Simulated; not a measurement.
# Relaxation around O on the S site in ZnS

O on the S site in ZnS, a crystal with space group F4̄3m: neutral, in a supercell of 54 atoms. The atoms were relaxed with r²SCAN.

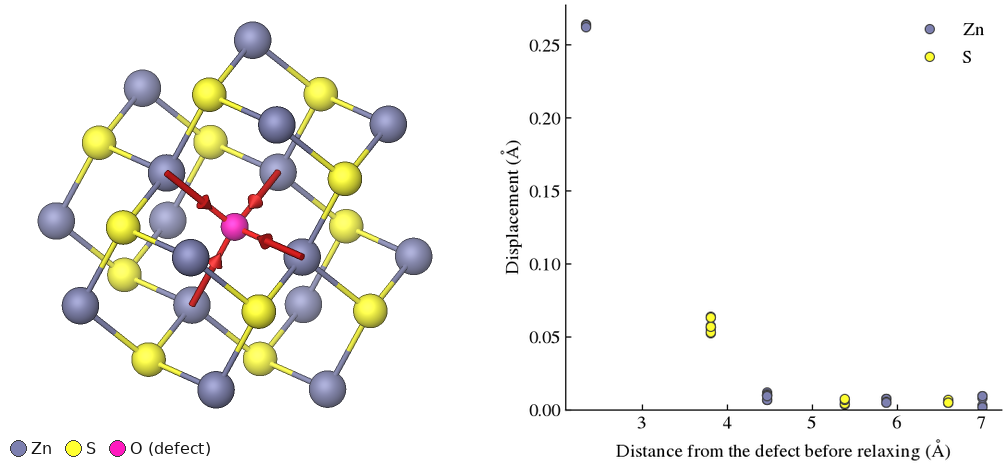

Left: the surroundings of the defect before relaxing, with arrows 6 times as long as the displacements. Right: how far each other atom moves.

The nearest neighbours of the O atom are four Zn. Their distance from it shrinks from 2.33 to 2.07 Å on average. The largest displacement of another atom is 0.26 Å; beyond 5.7 Å, half the shortest distance between a defect and its periodic image, no atom moves by more than 0.01 Å.

The run (relaxation of atoms, r2SCAN, Zn27S26O, 54 atoms, k-mesh 1×1×1, cutoff 500 eV) took 2.7 min on 4 threads of Arm Neoverse V2, shared host.
